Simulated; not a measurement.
# C₂H₃BCl₂: single points with varied inputs, part 2 of 2

Gaussian basis; the settings change from run to run. Earlier steps stand in the parts before.

## (6) revPBE0/ANO-RCC-VTZP

This run has D3(BJ) with three-body dispersion.

The input, in.yaml:

```yaml
crystal:
  periodic: [false, false, false]
  atoms:
    - {symbol: C, position_ang: [0.484112, 0.923313, 0.802010]}
    - {symbol: C, position_ang: [-0.057768, -0.256781, 0.495643]}
    - {symbol: B, position_ang: [-0.365570, -0.696181, -0.944710]}
    - {symbol: Cl, position_ang: [-1.076716, -2.266818, -1.244401]}
    - {symbol: Cl, position_ang: [-0.026952, 0.330345, -2.322864]}
    - {symbol: H, position_ang: [0.693062, 1.212770, 1.827054]}
    - {symbol: H, position_ang: [0.737714, 1.642960, 0.029878]}
    - {symbol: H, position_ang: [-0.295680, -0.946809, 1.301689]}
basis:
  gaussian: {orbitals: ANO-RCC-VTZP}
hamiltonian: {xc: {name: revPBE0}, dispersion: d3bjatm}
```

The run is started by

```bash
$ dft run in.yaml --threads 4 --pin off --events-out ev --progress --plain --max-ram 10444MiB
```

Standard output:

```text
Functional definition: revPBE0
  name "revPBE0"
  cite "Zhang & Yang, Phys. Rev. Lett. 80, 890 (1998) doi:10.1103/PhysRevLett.80.890"
  cite "Adamo & Barone, J. Chem. Phys. 110, 6158 (1999) doi:10.1063/1.478522"
  cite "Perdew, Burke & Ernzerhof, Phys. Rev. Lett. 77, 3865 (1996) doi:10.1103/PhysRevLett.77.3865"
  parameter a = 0.25
  parameter kappa = 1.245
  parameter beta = 0.06672455060314922
  exchange = (1 - a)*pbe_x(kappa = kappa, mu = beta*pi^2/3) + a*exact_x
  correlation = pbe_c(beta = beta)
1615 factors; their error is unknown
mean field evaluation 1: about -27916.9516 eV, gradient 4.4e1 eV
mean field evaluation 2: about -27914.6578 eV, gradient 5.1e1 eV
mean field evaluation 4: about -27921.7687 eV, gradient 3.1e0 eV
mean field evaluation 8: about -27921.7917 eV, gradient 7.2e-2 eV
mean field evaluation 16: about -27921.8657 eV, gradient 4.6e-5 eV
mean field -27921.86568440 eV, -1026.1096377813 hartree, gradient 4.6e-5 eV, S^2 0.000000; 0 other end points of the search recorded, 0 dependent functions left out
reference -27921.86573719 eV, -1026.1096397215 hartree; 27, 27 occupied and 173, 173 virtual orbitals, 1615 factors
Total energy: -27922.31611415 eV, -1026.1261907695 hartree
Relativity: scalar
```

Wall time 3.6 s (4 threads of Arm Neoverse V1, shared host); peak memory 0.49 GiB.

## (7) PBE-QIDH/def2-TZVP

This run has multiplicity 3, a point charge of 2.00 e beside it, relativity set to scalar.

Changes to in.yaml since step 6:

```diff
@@ -12,3 +12,4 @@
 basis:
-  gaussian: {orbitals: ANO-RCC-VTZP}
-hamiltonian: {xc: {name: revPBE0}, dispersion: d3bjatm}
+  gaussian: {orbitals: def2-TZVP, point_charges: [{charge: 2.00, position_ang: [4.436, -0.400, -0.928]}]}
+magnetization: {spin_polarized: true, initial_magnetization: 2}
+hamiltonian: {xc: {name: PBE-QIDH}, pseudopotentials: {relativity: scalar}}
```

Same command.

Standard output:

```text
Functional definition: PBE-QIDH
  name "PBE-QIDH"
  cite "Brémond, Sancho-García, Pérez-Jiménez & Adamo, J. Chem. Phys. 141, 031101 (2014) doi:10.1063/1.4890314"
  cite "Perdew, Burke & Ernzerhof, Phys. Rev. Lett. 77, 3865 (1996) doi:10.1103/PhysRevLett.77.3865"
  parameter a = 3^(-1/3)
  parameter c = 1/3
  exchange = (1 - a)*pbe_x + a*exact_x
  correlation = (1 - c)*pbe_c + c*(mp2_os + mp2_ss)
1171 factors; integrals over basis functions are off by at most 1.1e-3 eV
mean field evaluation 1: about -27878.2529 eV, gradient 3.8e1 eV
mean field evaluation 2: about -27878.4910 eV, gradient 3.8e1 eV
mean field evaluation 4: about -27888.0354 eV, gradient 1.2e1 eV
mean field evaluation 8: about -27889.1838 eV, gradient 1.2e0 eV
mean field evaluation 16: about -27889.2103 eV, gradient 5.8e-3 eV
mean field evaluation 32: about -27882.1330 eV, gradient 3.1e1 eV
mean field -27889.21034021 eV, -1024.9095760171 hartree, gradient 8.4e-6 eV, S^2 2.011273; 2 other end points of the search recorded, 0 dependent functions left out
13 core orbitals not correlated: weight in the atoms' cores, before any rotation towards them, 1.000 or more for the frozen orbitals, at most 0.000 for the correlated occupied ones
reference -27889.21035223 eV, -1024.9095764586 hartree; 15, 13 occupied and 157, 159 virtual orbitals, 1171 factors
second order -22.67612723 eV of doubles, -0.00000000 eV of singles
Total energy: -27896.76906130 eV, -1025.1873538937 hartree
Relativity: scalar
```

Wall time 7 s (4 threads of Arm Neoverse V1, shared host); peak memory 0.63 GiB.

⟨S²⟩ 2.011.

## (8) PBEsol/x2c-TZVPPall

Set apart from the defaults: charge +1, multiplicity 2, restricted open-shell orbitals, atoms shaken by 0.15 Å, D4 dispersion, high accuracy.

The input, in.yaml:

```yaml
crystal:
  periodic: [false, false, false]
  atoms:
    - {symbol: C, position_ang: [0.720905, 0.822742, 0.518964]}
    - {symbol: C, position_ang: [-0.016493, -0.159740, 0.426661]}
    - {symbol: B, position_ang: [-0.344036, -0.422558, -1.017194]}
    - {symbol: Cl, position_ang: [-0.920455, -2.313218, -1.189028]}
    - {symbol: Cl, position_ang: [-0.009872, 0.191011, -2.331041]}
    - {symbol: H, position_ang: [0.886191, 1.065635, 2.009029]}
    - {symbol: H, position_ang: [0.976390, 1.593909, 0.075257]}
    - {symbol: H, position_ang: [-0.406700, -1.034761, 1.489170]}
basis:
  gaussian: {orbitals: x2c-TZVPPall}
total_charge: 1
magnetization: {spin_polarized: false, initial_magnetization: 1}
hamiltonian: {xc: {name: PBEsol}, dispersion: d4}
accuracy: high
```

Launched as before.

Standard output:

```text
Functional definition: PBEsol
  name "PBEsol"
  cite "Perdew et al., Phys. Rev. Lett. 100, 136406 (2008) doi:10.1103/PhysRevLett.100.136406"
  cite "Perdew, Burke & Ernzerhof, Phys. Rev. Lett. 77, 3865 (1996) doi:10.1103/PhysRevLett.77.3865"
  parent pbesol
  exchange = pbesol_x
  correlation = pbesol_c
3650 factors; integrals over basis functions are off by at most 3.4e-8 eV
mean field evaluation 1: about -27817.7491 eV, gradient 1.0e2 eV
mean field evaluation 2: about -27817.7382 eV, gradient 1.0e2 eV
mean field evaluation 4: about -27842.4326 eV, gradient 3.2e1 eV
mean field evaluation 8: about -27845.5935 eV, gradient 1.6e1 eV
mean field evaluation 16: about -27846.8564 eV, gradient 2.6e-1 eV
mean field evaluation 32: about -27845.3525 eV, gradient 9.2e0 eV
mean field evaluation 64: about -27846.7860 eV, gradient 9.1e-6 eV
mean field evaluation 96: about -27806.6029 eV, gradient 8.9e1 eV
mean field -27846.86015930 eV, -1023.3532355747 hartree, gradient 6.5e-8 eV, S^2 0.750000; 10 other end points of the search recorded, 0 dependent functions left out
reference -27846.86016295 eV, -1023.3532357085 hartree; 27, 26 occupied and 192, 193 virtual orbitals, 3650 factors
Total energy: -27846.92606982 eV, -1023.3556577413 hartree
Relativity: scalar
```

Wall time 27 s (4 threads of Arm Neoverse V1, shared host); peak memory 1.3 GiB.

## (9) PBEsol/def2-TZVP

Set apart from the defaults: unrestricted orbitals.

The input, in.yaml:

```yaml
crystal:
  periodic: [false, false, false]
  atoms:
    - {symbol: C, position_ang: [0.484112, 0.923313, 0.802010]}
    - {symbol: C, position_ang: [-0.057768, -0.256781, 0.495643]}
    - {symbol: B, position_ang: [-0.365570, -0.696181, -0.944710]}
    - {symbol: Cl, position_ang: [-1.076716, -2.266818, -1.244401]}
    - {symbol: Cl, position_ang: [-0.026952, 0.330345, -2.322864]}
    - {symbol: H, position_ang: [0.693062, 1.212770, 1.827054]}
    - {symbol: H, position_ang: [0.737714, 1.642960, 0.029878]}
    - {symbol: H, position_ang: [-0.295680, -0.946809, 1.301689]}
basis:
  gaussian: {orbitals: def2-TZVP}
magnetization: {spin_polarized: true, initial_magnetization: 0}
hamiltonian: {xc: {name: PBEsol}}
output: {forces: true}
```

Launched as before.

Standard output:

```text
Functional definition: PBEsol
  name "PBEsol"
  cite "Perdew et al., Phys. Rev. Lett. 100, 136406 (2008) doi:10.1103/PhysRevLett.100.136406"
  cite "Perdew, Burke & Ernzerhof, Phys. Rev. Lett. 77, 3865 (1996) doi:10.1103/PhysRevLett.77.3865"
  parent pbesol
  exchange = pbesol_x
  correlation = pbesol_c
1173 factors; their error is unknown
mean field evaluation 1: about -27773.2935 eV, gradient 4.6e1 eV
mean field evaluation 2: about -27745.6013 eV, gradient 8.0e1 eV
mean field evaluation 4: about -27783.0678 eV, gradient 1.3e1 eV
mean field evaluation 8: about -27783.9809 eV, gradient 1.9e-1 eV
mean field evaluation 16: about -27783.9579 eV, gradient 3.5e-3 eV
mean field -27783.95790070 eV, -1021.0416202075 hartree, gradient 3.4e-5 eV, S^2 0.000000; 0 other end points of the search recorded, 0 dependent functions left out
the calculation of the forces begins
reference -27783.95793885 eV, -1021.0416216097 hartree; 27, 27 occupied and 158, 158 virtual orbitals, 1173 factors
Total energy: -27783.95793885 eV, -1021.0416216097 hartree
Atom 0 at     0.484112     0.923313     0.802010 Å, force     0.042487     0.085187     0.070665 eV/Å
Atom 1 at    -0.057768    -0.256781     0.495643 Å, force    -0.096312    -0.156894    -0.343863 eV/Å
Atom 2 at    -0.365570    -0.696181    -0.944710 Å, force    -0.002318    -0.007654     0.010375 eV/Å
Atom 3 at    -1.076716    -2.266818    -1.244401 Å, force    -0.037029    -0.081736    -0.013830 eV/Å
Atom 4 at    -0.026952     0.330345    -2.322864 Å, force     0.020733     0.056452    -0.049906 eV/Å
Atom 5 at     0.693062     1.212770     1.827054 Å, force     0.073657     0.103975     0.348575 eV/Å
Atom 6 at     0.737714     1.642960     0.029878 Å, force     0.084890     0.246992    -0.293342 eV/Å
Atom 7 at    -0.295680    -0.946809     1.301689 Å, force    -0.086108    -0.246321     0.271326 eV/Å
Dipole moment:     0.101617     0.173256     0.321089 e Å
```

Run time: 2.6 s. Hardware: 4 threads of Arm Neoverse V1, shared host.

Largest force 0.393 eV/Å, dipole 1.82 D, ⟨S²⟩ 0.000.

## (10) B3LYP5/def2-TZVPP

Set apart from the defaults: density fitting with cc-pVTZ-jkfit.

Changes to in.yaml since step 9:

```diff
@@ -12,5 +12,4 @@
 basis:
-  gaussian: {orbitals: def2-TZVP}
-magnetization: {spin_polarized: true, initial_magnetization: 0}
-hamiltonian: {xc: {name: PBEsol}}
+  gaussian: {orbitals: def2-TZVPP, fitting: {mean_field: cc-pVTZ-jkfit}}
+hamiltonian: {xc: {name: B3LYP5}}
 output: {forces: true}
```

Same command.

Standard output:

```text
Functional definition: B3LYP5
  name "B3LYP5"
  cite "Stephens, Devlin, Chabalowski & Frisch, J. Phys. Chem. 98, 11623 (1994) doi:10.1021/j100096a001"
  cite "Becke, Phys. Rev. A 38, 3098 (1988) doi:10.1103/PhysRevA.38.3098"
  cite "Lee, Yang & Parr, Phys. Rev. B 37, 785 (1988) doi:10.1103/PhysRevB.37.785"
  cite "Vosko, Wilk & Nusair, Can. J. Phys. 58, 1200 (1980) doi:10.1139/p80-159"
  parameter a0 = 0.2
  parameter ax = 0.72
  parameter ac = 0.81
  exchange = (1 - a0 - ax)*slater_x + ax*b88_x + a0*exact_x
  correlation = (1 - ac)*vwn5_c + ac*lyp_c
569 factors; integrals over basis functions are off by at most 1.4e0 eV
mean field evaluation 1: about -27836.6172 eV, gradient 5.3e1 eV
mean field evaluation 2: about -27830.8503 eV, gradient 6.8e1 eV
mean field evaluation 4: about -27843.5361 eV, gradient 3.8e0 eV
mean field evaluation 8: about -27843.5641 eV, gradient 1.5e-1 eV
mean field evaluation 16: about -27843.5641 eV, gradient 5.1e-5 eV
mean field -27843.56410927 eV, -1023.2321079701 hartree, gradient 5.1e-5 eV, S^2 0.000000; 0 other end points of the search recorded, 0 dependent functions left out
the calculation of the forces begins
reference -27843.56436775 eV, -1023.2321174690 hartree; 27, 27 occupied and 192, 192 virtual orbitals, 569 factors
Total energy: -27843.56436775 eV, -1023.2321174690 hartree
Atom 0 at     0.484112     0.923313     0.802010 Å, force     0.084101     0.175656     0.095966 eV/Å
Atom 1 at    -0.057768    -0.256781     0.495643 Å, force    -0.044346    -0.105736     0.024534 eV/Å
Atom 2 at    -0.365570    -0.696181    -0.944710 Å, force     0.026067     0.028298     0.168002 eV/Å
Atom 3 at    -1.076716    -2.266818    -1.244401 Å, force    -0.116818    -0.259283    -0.039945 eV/Å
Atom 4 at    -0.026952     0.330345    -2.322864 Å, force     0.049444     0.156072    -0.235003 eV/Å
Atom 5 at     0.693062     1.212770     1.827054 Å, force    -0.006020    -0.003063    -0.060718 eV/Å
Atom 6 at     0.737714     1.642960     0.029878 Å, force    -0.008140    -0.033662     0.080929 eV/Å
Atom 7 at    -0.295680    -0.946809     1.301689 Å, force     0.015712     0.041717    -0.033764 eV/Å
Dipole moment:     0.108518     0.186922     0.332557 e Å
```

Wall time 1.9 s (4 threads of Arm Neoverse V1, shared host).

Largest force 0.287 eV/Å, dipole 1.91 D.

## (11) All runs side by side

```csv
level,charge,multiplicity,geometry,functions,energy (eV),time
B3LYP5/def2-mTZVP,1,2,scaled,110,-27831.802,6 s
r2SCAN50/def2-SVP,0,1,relaxed,93,-27832.525,2.1 s
wB97X-V/6-31G*,0,1,scaled,89,-27838.693,3.2 s
wB97X/aug-cc-pVDZ,0,1,"shaken, point charge",150,-27912.784,6 s
revPBE0/ANO-RCC-VTZP,0,1,relaxed,200,-27922.316,3.6 s
PBE-QIDH/def2-TZVP,0,3,"relaxed, point charge",185,-27896.769,7 s
PBEsol/x2c-TZVPPall,1,2,shaken,219,-27846.926,27 s
PBEsol/def2-TZVP,0,1,relaxed,185,-27783.958,2.6 s
B3LYP5/def2-TZVPP,0,1,relaxed,219,-27843.564,1.9 s
```

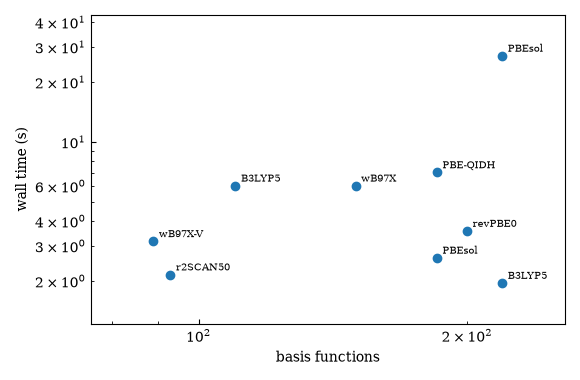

Wall time against the number of basis functions (shared host).

## (12) What came out

The summary covers parts 1 to 2.

```
                                         quantity                      value
                                             runs                          9
                                         quickest   B3LYP5/def2-TZVPP, 1.9 s
                                          slowest  PBEsol/x2c-TZVPPall, 27 s
spread of total energies, same state and geometry                   138.4 eV
                  dipole, same state and geometry             1.82 to 2.04 D
```

What this shows: Run time spans a factor of 14, from B3LYP5/def2-TZVPP to PBEsol/x2c-TZVPPall. The jobs differ in tasks and options as well as level. The totals spread over 138 eV; they can't be compared across methods or bases. Some of these runs are scalar-relativistic and others not, which shifts the totals of all-electron atoms past neon by eV; core potentials, where a basis has them, take the core out of the total altogether. At the PBE0-D4/def2-TZVP geometry and in the same state, runs without warnings or point charges leave forces up to 0.39 eV/Å (PBEsol/def2-TZVP). At that geometry and state the dipole changes by 12 % between the lowest and highest value.
